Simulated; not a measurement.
# Infrared and Raman spectrum of CaC₂ from first principles

CaC₂ in the tetragonal space group I4/mmm; a = 3.821 Å and c = 6.338 Å. The modes were computed with PBEsol by linear response, at the computed lattice constants. Each line is drawn with a width of 6 cm⁻¹, chosen for the plot; the lines are those of transverse modes, and the longitudinal ones of polar modes lie higher.

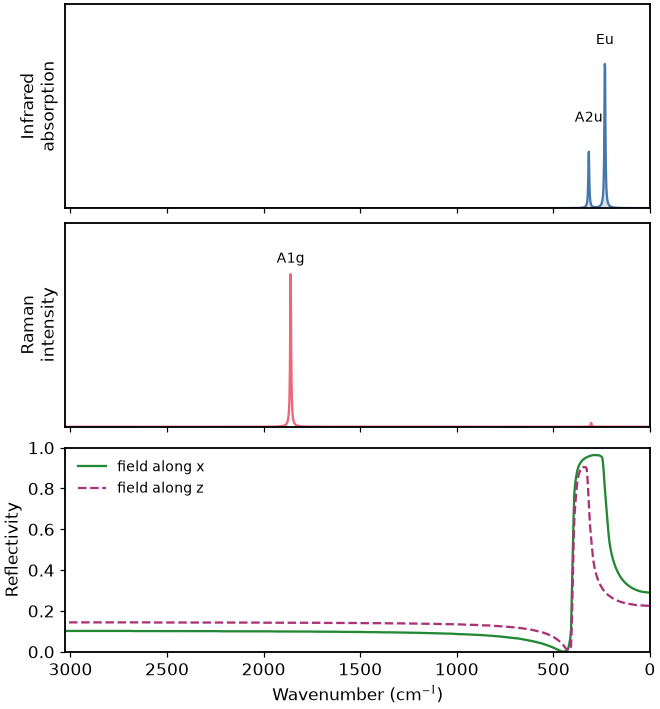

Of the 9 modes at the zone centre three are acoustic. The other 6 lie at four frequencies. In the infrared spectrum the Eu mode at 233.0 cm⁻¹ stands out. The strongest Raman line is the A1g one at 1860.0 cm⁻¹. The crystal has a centre of inversion, so no mode shows in both spectra. With the field along x more than 80 % of the light is reflected from about 235 to 390 cm⁻¹: the reststrahlen band. The reflectivity treats each mode as an oscillator whose damping is assumed to be 2 % of its frequency.

| frequency (cm⁻¹) | modes | symmetry | infrared (strongest = 100) | Raman (strongest = 100) |
| --- | --- | --- | --- | --- |
| 233.0 | 2 | Eu | 100 | 0 |
| 304.1 | 2 | Eg | 0 | 2.5 |
| 316.5 | 1 | A2u | 37 | 0 |
| 1860.0 | 1 | A1g | 0 | 100 |

Whether CaC₂ takes this structure at room conditions isn't tested here.

Run time: 5.9 min on 4 threads of Arm Neoverse V2, shared host (DFPT phonons and Raman tensors, PBEsol, CaC2, 3 atoms, k-mesh 12×12×12, cutoff 1115.7 eV).
